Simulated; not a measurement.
## In_Sr-N_O in SrO (Fm-3m), charge 0

One charge state (0) of a complex in SrO (Fm-3m), run in a cell of 54 host atoms with 1 Sr and 1 O taken out and 1 In and 1 N put in.

Method: plane-wave PAW DFT, r2SCAN; relaxation and single points of a defect supercell.

### 1. Set-up

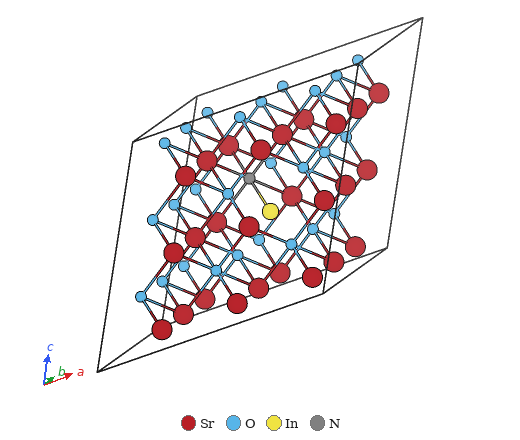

The starting structure, seen slightly off an axis (strontium red, oxygen blue, indium yellow, nitrogen grey).

The cell holds 54 atoms: 26 Sr, 26 O, 1 In and 1 N. Its edges and angles: a = 10.947 Å, b = 10.947 Å, c = 10.947 Å, α = 60.0°, β = 60.0°, γ = 60.0°. It derives from SrO (space group Fm-3m). Nearest the centre at fractional (0.417, 0.583, 0.583): In27 at 1.29 Å, N36 at 1.29 Å, O34 at 2.88 Å, O30 at 2.88 Å, Sr15 at 2.88 Å, Sr11 at 2.88 Å, O52 at 2.88 Å, O48 at 2.88 Å.

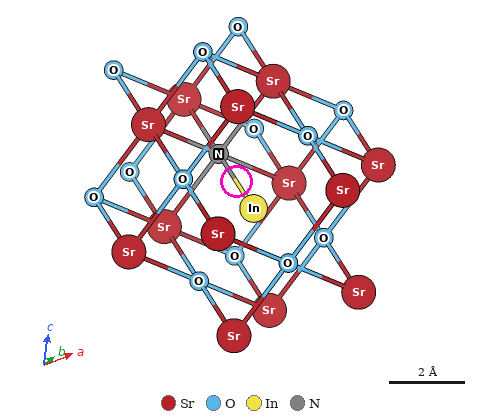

The atoms within 5 Å of the centre. A ring marks the centre wherever it is empty.

As a file:

```xyz
54
Lattice="0.0000 7.7404 7.7404 7.7404 0.0000 7.7404 7.7404 7.7404 0.0000" Properties=species:S:1:pos:R:3 pbc="T T T"
Sr    2.5801    2.5801    2.5801
O     0.0000    0.0000    0.0000
Sr    5.1603    5.1603    2.5801
O     2.5801    2.5801    0.0000
Sr    7.7404    7.7404    2.5801
O     5.1603    5.1603    0.0000
Sr    5.1603    2.5801    5.1603
O     2.5801    0.0000    2.5801
Sr    7.7404    5.1603    5.1603
O     5.1603    2.5801    2.5801
Sr   10.3205    7.7404    5.1603
O     7.7404    5.1603    2.5801
Sr    7.7404    2.5801    7.7404
O     5.1603    0.0000    5.1603
Sr   10.3205    5.1603    7.7404
O     7.7404    2.5801    5.1603
Sr   12.9007    7.7404    7.7404
O    10.3205    5.1603    5.1603
Sr    2.5801    5.1603    5.1603
O     0.0000    2.5801    2.5801
Sr    5.1603    7.7404    5.1603
O     2.5801    5.1603    2.5801
Sr    7.7404   10.3205    5.1603
O     5.1603    7.7404    2.5801
Sr    5.1603    5.1603    7.7404
O     2.5801    2.5801    5.1603
In    7.7404    7.7404    7.7404
O     5.1603    5.1603    5.1603
Sr   10.3205   10.3205    7.7404
O     7.7404    7.7404    5.1603
Sr    7.7404    5.1603   10.3205
O     5.1603    2.5801    7.7404
Sr   10.3205    7.7404   10.3205
O     7.7404    5.1603    7.7404
Sr   12.9007   10.3205   10.3205
N    10.3205    7.7404    7.7404
Sr    2.5801    7.7404    7.7404
O     0.0000    5.1603    5.1603
Sr    5.1603   10.3205    7.7404
O     2.5801    7.7404    5.1603
Sr    7.7404   12.9007    7.7404
O     5.1603   10.3205    5.1603
Sr    5.1603    7.7404   10.3205
O     2.5801    5.1603    7.7404
Sr    7.7404   10.3205   10.3205
O     5.1603    7.7404    7.7404
Sr   10.3205   12.9007   10.3205
O     7.7404   10.3205    7.7404
Sr    7.7404    7.7404   12.9007
O     5.1603    5.1603   10.3205
Sr   10.3205   10.3205   12.9007
O     7.7404    7.7404   10.3205
Sr   12.9007   12.9007   12.9007
O    10.3205   10.3205   10.3205
```

The host's dielectric constants go in as inputs: 3.86 for the electrons alone, 21.43 with the ions, computed on the host (DFPT, PBEsol, on the r2SCAN cell), and a cell off the functional's own equilibrium shifts the ionic part.

The cell's shortest repeat is 10.9 Å.

### 2. Relaxing the atoms, r2SCAN

Random displacements of about 0.05 Å break the site symmetry at the start, so that the relaxation can reach a distorted minimum if there is one. Forces are taken at one point at (¼, ¼, ¼).

q0.relax/input.yaml

```yaml
crystal:
  lattice:
    - [0.0, 2.58013597, 2.58013597]
    - [2.58013597, 0.0, 2.58013597]
    - [2.58013597, 2.58013597, 0.0]
  atoms:
    - { symbol: Sr, position: [0.5, 0.5, 0.5] }
    - { symbol: O, position: [0.0, 0.0, 0.0] }
  supercell: [3, 3, 3]
  defects:
    - { substitution: { at: 26, symbol: In } }
    - { substitution: { at: 35, symbol: "N" } }
basis:
  ecutwfc: 500
  xc_grid: 2
hamiltonian:
  xc: r2scan
  pseudopotentials: { kind: paw, paw: { folder: soft_1 } }
kpoints:
  mp_grid: { grid: [1, 1, 1], shift: [0.25, 0.25, 0.25] }
scf:
  occupations: { method: fixed }
  max_iter: 100
output:
  forces: true
  charged_corrections:
    epsilon: 3.86
    static_epsilon: 21.43
    defect_position: [0.416667, 0.583333, 0.583333]
relax:
  f_tol: 0.02
  max_steps: 80
  random_displacement: { amplitude: 0.05, seed: 303 }
checkpoint:
  write: "../q0.relax.run"
  compress: false
  write_wavefunctions: true
  write_every: 100000
```

Launch:

```
$ dft run input.yaml --threads 4 --pin off --max-ram 15073MiB --backend cpu --events-out ev --progress --plain --runs-dir out
```

Numbers of over 12 decimals in the logs are rounded to 6 here.

The log of the run:

```text
[... repeated set-up lines and file paths are left out, and long positions are rounded to six places ...]
Engine: dft, aarch64-unknown-linux-gnu
Pseudopotentials: kind: paw
Pseudopotential: Sr, paw, valence charge 10, recommended cutoff 500 eV (meta_gga), soft_1/Sr.paw
Pseudopotential: O, paw, valence charge 6, recommended cutoff 500 eV (meta_gga), soft_1/O.paw
Pseudopotential: In, paw, valence charge 13, recommended cutoff 500 eV (meta_gga), soft_1/In.paw
Pseudopotential: N, paw, valence charge 5, recommended cutoff 500 eV (meta_gga), soft_1/N.paw
Functional definition: r2SCAN
  parameter k0 = 0.174
  parameter k1 = 0.065
  parameter a1 = 4.9479
  exchange = r2scan_x(k0 = k0, k1 = k1, a1 = a1)
  correlation = r2scan_c
Crystal: 54 atoms, lattice volume = 927.516 Å³
Basis set: ecut = 500 eV, 23505 PW (Γ), exchange–correlation on 160×160×160 points (8 copies of the dense FFT grid, shifted against one another)
Bands: 271, of which v1, the nominal top of the filled ones, is band 217 counted from 1 (216 counted from 0)
Symmetry: 1 space group operations
k-points: 1
Non-local potential: Sr, projectors of the file, l = 0: 3, l = 1: 2, l = 2: 2
Non-local potential: O, projectors of the file, l = 0: 2, l = 1: 2, l = 2: 1
Non-local potential: In, projectors of the file, l = 0: 2, l = 1: 2, l = 2: 2, l = 3: 1
Non-local potential: N, projectors of the file, l = 0: 2, l = 1: 2, l = 2: 1
PAW form: soft (Blöchl's): semilocal exchange-correlation on the pseudo side does not see the compensation charge
PAW frozen core: Sr, regenerated for the run's functional (the file was generated under x = pbe(κ = 0.804, μ = 0.219515), c = pbe(β = 0.066725))
PAW frozen core: O, regenerated for the run's functional (the file was generated under x = pbe(κ = 0.804, μ = 0.219515), c = pbe(β = 0.066725))
PAW frozen core: In, regenerated for the run's functional (the file was generated under x = pbe(κ = 0.804, μ = 0.219515), c = pbe(β = 0.066725))
PAW frozen core: N, regenerated for the run's functional (the file was generated under x = pbe(κ = 0.804, μ = 0.219515), c = pbe(β = 0.066725))
PAW one-centre angular grid: Sr, 302 points (default); XC on 160 Gauss nodes
PAW one-centre angular grid: O, 302 points (default); XC on 160 Gauss nodes
PAW one-centre angular grid: In, 590 points (default); XC on 160 Gauss nodes
PAW one-centre angular grid: N, 302 points (default); XC on 160 Gauss nodes
Initial density: superposition of atomic densities (chi_scale 0.1, normalization cell, long waves kept (reshape's long-wave potential 0.14 eV rms))
Initial wavefunctions: pseudopotential atomic-orbital guess
Functional: x = r2scan, c = r2scan; τ floored in thin density (d = 2e-4 eV/Å³)
SCF iter   1: F=—  HF=-113302.267247 eV  |F-HF|=—  |Δ(HF+E_count)|=         —  Δρ=7.77e-2  dr2=5.78e1  dr2_τ=2.28e0  ethr=3.10e-3  ⟨swp⟩=7.0  Hψ=1018  notcnv=0  defer=54
preconditioner: auto → Resta (q_TF=auto, 2.404 Å⁻¹)  ε∞=3.2  [insulator: Δε(μ)=2.550 eV  Ē_g=15.948 eV  n_scr=228 (ndim 8)  ℏωp=23.8 eV  f_vac=0.000  ε∞_Penn≈3.2]
SCF iter   2: F=—  HF=-113297.595880 eV  |F-HF|=—  |Δ(HF+E_count)|=    4.67e0  Δρ=3.53e-2  dr2=1.38e1  dr2_τ=1.92e0  ethr=3.10e-3  ⟨swp⟩=8.0  Hψ=867  notcnv=0  defer=52
SCF iter   3: F=—  HF=-113296.744805 eV  |F-HF|=—  |Δ(HF+E_count)|=   8.51e-1  Δρ=1.68e-2  dr2=3.49e0  dr2_τ=1.75e-1  ethr=3.10e-3  ⟨swp⟩=3.0  Hψ=379  notcnv=0  defer=50
SCF iter   4: F=—  HF=-113297.584532 eV  |F-HF|=—  |Δ(HF+E_count)|=   8.40e-1  Δρ=1.42e-2  dr2=2.12e0  dr2_τ=2.03e-1  ethr=8.05e-4  ⟨swp⟩=4.0  Hψ=391  notcnv=0  defer=50
SCF iter   5: F=—  HF=-113297.316281 eV  |F-HF|=—  |Δ(HF+E_count)|=   2.68e-1  Δρ=2.91e-3  dr2=6.39e-2  dr2_τ=6.63e-3  ethr=4.88e-4  ⟨swp⟩=4.0  Hψ=682  notcnv=0  defer=50
SCF iter   6: F=—  HF=-113297.337758 eV  |F-HF|=—  |Δ(HF+E_count)|=   2.15e-2  Δρ=8.00e-4  dr2=5.23e-3  dr2_τ=6.53e-4  ethr=1.47e-5  ⟨swp⟩=5.0  Hψ=383  notcnv=0  defer=52
SCF iter   7: F=—  HF=-113297.341323 eV  |F-HF|=—  |Δ(HF+E_count)|=   3.56e-3  Δρ=4.50e-4  dr2=1.64e-3  dr2_τ=1.69e-4  ethr=1.21e-6  ⟨swp⟩=2.0  Hψ=463  notcnv=0  defer=52
SCF iter   8: F=—  HF=-113297.341106 eV  |F-HF|=—  |Δ(HF+E_count)|=   2.17e-4  Δρ=1.08e-4  dr2=8.13e-5  dr2_τ=8.37e-6  ethr=3.78e-7  ⟨swp⟩=2.0  Hψ=414  notcnv=0  defer=52
SCF iter   9: F=—  HF=-113297.341132 eV  |F-HF|=—  |Δ(HF+E_count)|=   2.55e-5  Δρ=3.80e-5  dr2=1.31e-5  dr2_τ=1.28e-6  ethr=1.87e-8  ⟨swp⟩=3.0  Hψ=413  notcnv=0  defer=52
SCF iter  10: F=-113297.341129 eV  HF=-113297.341131 eV  |F-HF|=1.39e-6  |Δ(HF+E_count)|=   9.76e-7  Δρ=1.60e-5  dr2=2.27e-6  dr2_τ=2.62e-7  ethr=2.30e-9  ⟨swp⟩=5.0  Hψ=793  notcnv=0
SCF 1 converged in 10 iterations: F = -113297.341129 eV  dr2 = 2.27e-6
  greatest PAW one-centre occupation: 0.989 electrons in one spin orbital (limit 2), on the Sr atom at site 32 (counted from 0), in its partial waves of l = 0
relax step   1: F+E_penalty+E_count = -113297.34112919 eV  Δ(F+E_penalty+E_count) = +0.000e0 eV  max|allowed force component| = 1.817e0 eV/Å  Δτ_max = 0.0000 Å  (10 SCF iters, dr2 threshold 1.00e-5 eV, accepted)
[... the SCF cycles and remarks between the steps are left out from here to the last step ...]
relax step   2: F+E_penalty+E_count = -113298.20576767 eV  Δ(F+E_penalty+E_count) = -8.646e-1 eV  max|allowed force component| = 8.290e-1 eV/Å  Δτ_max = 0.1973 Å  (7 SCF iters, dr2 threshold 1.00e-4 eV, accepted)
relax step   3: F+E_penalty+E_count = -113298.42489058 eV  Δ(F+E_penalty+E_count) = -2.191e-1 eV  max|allowed force component| = 3.002e-1 eV/Å  Δτ_max = 0.1369 Å  (6 SCF iters, dr2 threshold 4.29e-5 eV, accepted)
relax step   4: F+E_penalty+E_count = -113298.48057151 eV  Δ(F+E_penalty+E_count) = -5.568e-2 eV  max|allowed force component| = 2.625e-1 eV/Å  Δτ_max = 0.0563 Å  (6 SCF iters, dr2 threshold 1.18e-5 eV, accepted)
relax step   5: F+E_penalty+E_count = -113298.50745411 eV  Δ(F+E_penalty+E_count) = -2.688e-2 eV  max|allowed force component| = 2.578e-1 eV/Å  Δτ_max = 0.0448 Å  (6 SCF iters, dr2 threshold 9.03e-6 eV, accepted)
relax step   6: F+E_penalty+E_count = -113298.52658209 eV  Δ(F+E_penalty+E_count) = -1.913e-2 eV  max|allowed force component| = 2.221e-1 eV/Å  Δτ_max = 0.0382 Å  (5 SCF iters, dr2 threshold 5.08e-5 eV, accepted)
relax step   7: F+E_penalty+E_count = -113298.54571491 eV  Δ(F+E_penalty+E_count) = -1.913e-2 eV  max|allowed force component| = 7.562e-1 eV/Å  Δτ_max = 0.1961 Å  (7 SCF iters, dr2 threshold 3.66e-5 eV, accepted)
relax step   8: F+E_penalty+E_count = -113298.57319913 eV  Δ(F+E_penalty+E_count) = -2.748e-2 eV  max|allowed force component| = 1.261e-1 eV/Å  Δτ_max = 0.0732 Å  (5 SCF iters, dr2 threshold 1.00e-4 eV, accepted)
relax step   9: F+E_penalty+E_count = -113298.57544734 eV  Δ(F+E_penalty+E_count) = -2.248e-3 eV  max|allowed force component| = 3.366e-2 eV/Å  Δτ_max = 0.0235 Å  (7 SCF iters, dr2 threshold 9.94e-7 eV, accepted)
SCF iter   1: F=—  HF=-113298.570464 eV  |F-HF|=—  |Δ(HF+E_count)|=         —  Δρ=4.67e-4  dr2=1.50e-3  dr2_τ=1.23e-2  ethr=3.23e-6  ⟨swp⟩=6.0  Hψ=648  notcnv=0  defer=52
SCF iter   2: F=—  HF=-113298.574077 eV  |F-HF|=—  |Δ(HF+E_count)|=   3.61e-3  Δρ=2.14e-4  dr2=2.87e-4  dr2_τ=3.75e-5  ethr=3.46e-7  ⟨swp⟩=3.0  Hψ=577  notcnv=0  defer=52
SCF iter   3: F=—  HF=-113298.574076 eV  |F-HF|=—  |Δ(HF+E_count)|=   1.09e-6  Δρ=9.45e-5  dr2=8.23e-5  dr2_τ=6.78e-6  ethr=6.61e-8  ⟨swp⟩=2.0  Hψ=415  notcnv=0  defer=51
SCF iter   4: F=—  HF=-113298.575800 eV  |F-HF|=—  |Δ(HF+E_count)|=   1.72e-3  Δρ=4.37e-5  dr2=1.47e-5  dr2_τ=1.87e-6  ethr=1.90e-8  ⟨swp⟩=2.0  Hψ=332  notcnv=0  defer=50
SCF iter   5: F=—  HF=-113298.575801 eV  |F-HF|=—  |Δ(HF+E_count)|=   8.46e-7  Δρ=1.04e-5  dr2=1.02e-6  dr2_τ=8.63e-8  ethr=3.40e-9  ⟨swp⟩=2.0  Hψ=415  notcnv=0  defer=50
SCF iter   6: F=—  HF=-113298.575802 eV  |F-HF|=—  |Δ(HF+E_count)|=   3.08e-7  Δρ=8.15e-6  dr2=6.36e-7  dr2_τ=7.68e-8  ethr=2.34e-10  ⟨swp⟩=3.0  Hψ=417  notcnv=0  defer=50
SCF iter   7: F=-113298.575801 eV  HF=-113298.575801 eV  |F-HF|=9.90e-10  |Δ(HF+E_count)|=   8.55e-8  Δρ=1.52e-6  dr2=1.54e-8  dr2_τ=1.56e-9  ethr=2.30e-11  ⟨swp⟩=3.0  Hψ=1110  notcnv=0
SCF 10 converged in 7 iterations: F = -113298.575801 eV  dr2 = 1.54e-8
relax step  10: F+E_penalty+E_count = -113298.57580144 eV  Δ(F+E_penalty+E_count) = -3.541e-4 eV  max|allowed force component| = 4.411e-3 eV/Å  Δτ_max = 0.0131 Å  (7 SCF iters, accepted)
NSCF: frozen V_eff on 1 k-points
the band table was solved once a step of the walk had ended and its energy, with any forces and stress, was formed, with the checks that follow a solve (1440 applications of the Hamiltonian). They found nothing against the state; [...]
iter 1 solved again at ethr=3.60e-12 eV; its pass at ethr=3.10e-3 eV (dr2=1.56e-8 eV) is discarded
SCF iter   1: F=—  HF=-113298.575801 eV  |F-HF|=—  |Δ(HF+E_count)|=         —  Δρ=1.53e-6  dr2=1.55e-8  dr2_τ=1.56e-9  ethr=3.60e-12  ⟨swp⟩=2.0  Hψ=851  notcnv=0
SCF iter   2: F=-113298.575801 eV  HF=-113298.575801 eV  |F-HF|=8.44e-10  |Δ(HF+E_count)|=   2.07e-9  Δρ=7.94e-7  dr2=4.01e-9  dr2_τ=4.50e-10  ethr=3.57e-12  ⟨swp⟩=4.0  Hψ=660  notcnv=0
SCF 11 converged in 2 iterations: F = -113298.575801 eV  dr2 = 4.01e-9
NSCF: frozen V_eff on 1 k-points
the band table was solved once a step of the walk had ended and its energy, with any forces and stress, was formed, with the checks that follow a solve (972 applications of the Hamiltonian). They found nothing against the state; [...]
SCF converged after 2 iterations
Free energy (F): -113298.575801 eV
Harris-Foulkes:  -113298.575801 eV  (|F-HF|=8.44e-10)
Internal energy: -113298.575801 eV  (E = F + TS)
E sigma→0 (E₀):  -113298.575801 eV
Fermi energy:    8.529039 eV
--- Per-component energies (eV) ---
  E_band       = -1883.093441
  E_kinetic    = 10885.580221
  E_local      = -24439.649647  (includes V_loc(G=0)·N_el)
  E_nonlocal   = 7754.550243
  E_hartree    = 6719.043077
  E_xc         = -6377.039481
  E_vxc        = -7343.941839  (∫ρ·V_xc dr)
  E_paw        = -79150.726957  (= ΣΔE_a)
  E_vpaw       = -2599.914573  (= ΣTr[D̂ρ^β])
  E_aug_tail   = 0.006943  (compensation charges beyond the density's cutoff)
  E_vtau       = 422.189659  (kinetic-family band-sum trace: ∫τ·v_τ [+ j·A + Jᵃ·Aᵃ] dr)
  E_ewald      = -28686.648774
  E_core_change = -3.691426  (= ΣΔE_core)
  E_smearing   = -0.000000  (= −TS)
  E_closure    = 0.000000  (closes the sum)
  Σ components = -113298.575801   (vs F -113298.575801, Δ=0.00e0)
--- Forces (eV/Å), atoms counted from 1 ---
  atom   1  Sr     0.00022938     0.00051008    -0.00044474
  atom   2  O     -0.00176492    -0.00076221     0.00093486
  [... 8 atoms left out ...]
  atom  11  Sr    -0.00079551    -0.00035399    -0.00339248
  [... 3 atoms left out ...]
  atom  15  Sr    -0.00337654    -0.00208700    -0.00030564
  [... 11 atoms left out ...]
  atom  27  In     0.00262818    -0.00119240     0.00201385
  [... 1 atom left out ...]
  atom  29  Sr    -0.00093641     0.00306812     0.00026483
  atom  30  O     -0.00004348     0.00107852    -0.00028042
  [... 2 atoms left out ...]
  atom  33  Sr    -0.00351466     0.00014461     0.00241246
  atom  34  O      0.00190734     0.00024723    -0.00140596
  [... 1 atom left out ...]
  atom  36  N     -0.00340574    -0.00178770     0.00248569
  [... 11 atoms left out ...]
  atom  48  O      0.00019568    -0.00064150    -0.00104533
  [... 3 atoms left out ...]
  atom  52  O      0.00218636     0.00130990    -0.00030919
  [... 2 atoms left out ...]
  max |Σ_I F_I| component: 8.83e-3 eV/Å
--- Band table (eV) ---
  k-point 0: bands = ["-26.0122", "-25.9992", "-25.9142", "-25.8984", [... 263 left out ...] "15.5047", "15.5618", "15.6121", "15.6383"]
--- Relaxed structure (10 steps of the walk, 10 accepted, 0 SCFs on fresh bases) ---
  F+E_penalty+E_count = -113298.57580144 eV   max|allowed force component| = 4.411e-3 eV/Å
  atoms:
    - { symbol: Sr, position: [0.166153, 0.166235, 0.167565] }
    - { symbol: O, position: [0.000959, 0.003365, -0.005277] }
    [... 8 atoms left out ...]
    - { symbol: Sr, position: [0.166614, 0.497822, 0.834182] }
    [... 3 atoms left out ...]
    - { symbol: Sr, position: [0.170530, 0.828866, 0.496462] }
    [... 11 atoms left out ...]
    - { symbol: In, position: [0.491390, 0.490020, 0.527304] }
    [... 1 atom left out ...]
    - { symbol: Sr, position: [0.501444, 0.497778, 0.834108] }
    - { symbol: O, position: [0.340444, 0.335552, 0.662511] }
    [... 2 atoms left out ...]
    - { symbol: Sr, position: [0.504242, 0.828838, 0.496414] }
    - { symbol: O, position: [0.326342, 0.672282, 0.325491] }
    [... 1 atom left out ...]
    - { symbol: N, position: [0.353470, 0.645378, 0.647861] }
    [... 11 atoms left out ...]
    - { symbol: O, position: [0.661396, 0.335635, 0.662559] }
    [... 3 atoms left out ...]
    - { symbol: O, position: [0.675758, 0.672394, 0.325603] }
    [... 2 atoms left out ...]
```

Run time: 3.2 min. Hardware: 4 threads of Arm Neoverse V2, shared host; peak memory 2.4 GiB.

Relaxation path:

```
step  energy less that of the first step (eV)  largest force component (eV/Å)
   1                                   0.0000                          1.8174
   2                                  -0.8646                          0.8290
   3                                  -1.0838                          0.3002
   4                                  -1.1394                          0.2625
   5                                  -1.1663                          0.2578
   6                                  -1.1855                          0.2221
   7                                  -1.2046                          0.7562
   8                                  -1.2321                          0.1261
   9                                  -1.2343                          0.0337
  10                                  -1.2347                          0.0044
```

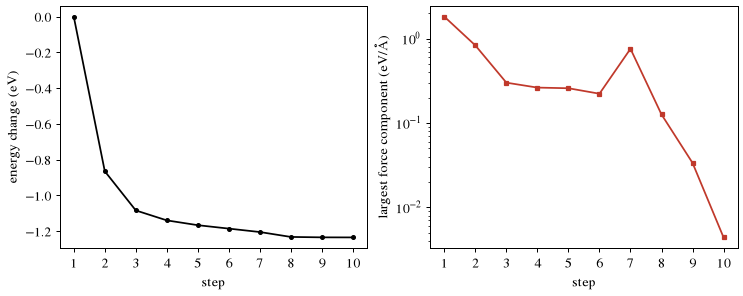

Energy and largest force along the relaxation.

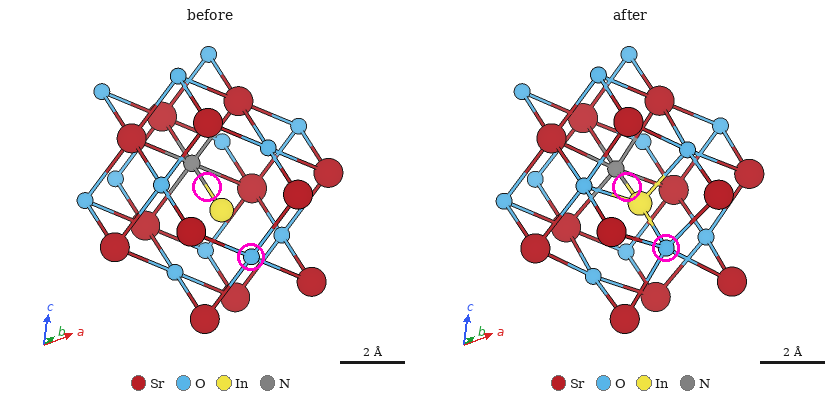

Before and after: the atoms that start within 5 Å of the centre. O46, which moves most, is ringed if it is among them. A ring with no atom in it marks the empty centre.

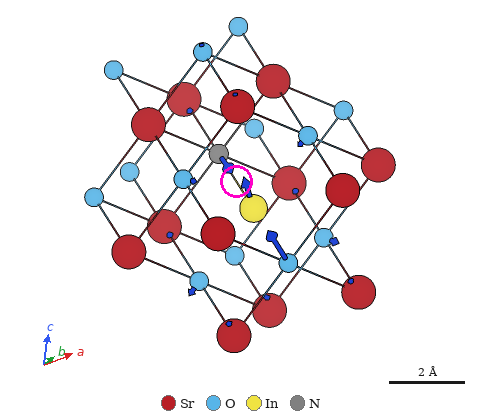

Displacements in the relaxation from the typed sites near the centre, exaggerated, the mean shift taken out; the longest in the cell stands for 0.52 Å. A ring marks the centre wherever it is empty.

The atoms that moved most (Å, from the sites as typed, ahead of the random displacement, the mean shift of all atoms taken out):

```
atom      dx      dy      dz  length
 O46   0.516   0.008  -0.009   0.516
 N36  -0.313   0.011  -0.009   0.313
In27   0.132   0.145  -0.144   0.243
 O52  -0.018   0.011   0.115   0.117
 O34  -0.019  -0.114  -0.011   0.116
Sr37  -0.093  -0.009   0.010   0.094
 O30  -0.017   0.023   0.072   0.078
 O48  -0.016  -0.072  -0.023   0.077
```

The largest force component ends at 0.0044 eV/Å, within the tolerance of 0.02 eV/Å. The energy fell by 1.23 eV, counted from the randomly displaced start.

Neighbours of the ideal centre at the end:

```
atom  distance (Å)
 N36         0.980
In27         1.174
 O48         2.826
 O30         2.827
Sr15         2.855
Sr33         2.855
Sr29         2.895
Sr11         2.896
```

(Continued in part 2 of 2.)

[Logs are printed without paths, hosts, clocks, repeated set-up lines and the standing remarks that a program may print on its own settings, such as how far it seeks lower states.]

[Hosts, paths, dates, database ids (printed as entryN), source tags and the programs' standing remarks are cut or masked in the printed files.]

[A defect's name tells the site on which it was built; relaxed atoms can leave that site.]

[For some hosts the program warned that the k-mesh of the response run may be too coarse for force constants and the static dielectric constant; such warnings are not shown here.]
